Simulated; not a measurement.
# How the 5d states of Os change at the (001) surface

A free-standing slab of Os with (001) faces, 6 atomic layers thick. A PBEsol calculation by the program (a plane-wave cutoff of 420 eV and 18 × 18 × 1 k-points). Curves are smoothed (Gaussian, σ = 0.15 eV).

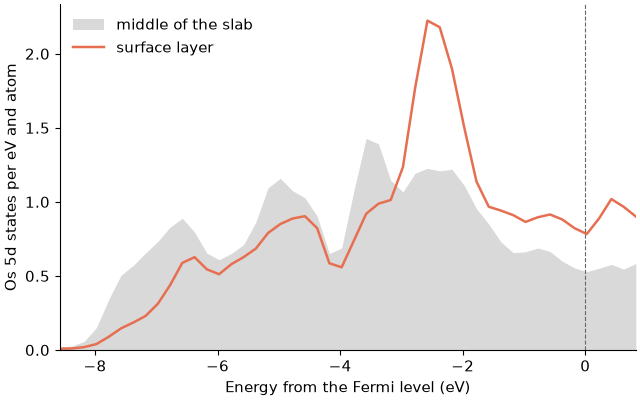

In the range drawn the filled Os 5d states of a surface atom lie at −3.16 eV on average, those of an atom in the middle of the slab at −3.83 eV. At the Fermi level the surface atom has 0.79 Os 5d states per eV, the inner one 0.53.

Spin–orbit coupling is left out; with Os it would split and shift some states. So thin a slab has no true bulk in its middle.

The run (SCF, states at listed k-points and DOS, PBEsol, Os, 6 atoms, k-mesh 18×18×1, cutoff 420 eV) took 6.8 s on 8 threads of Arm Neoverse V1, shared host.
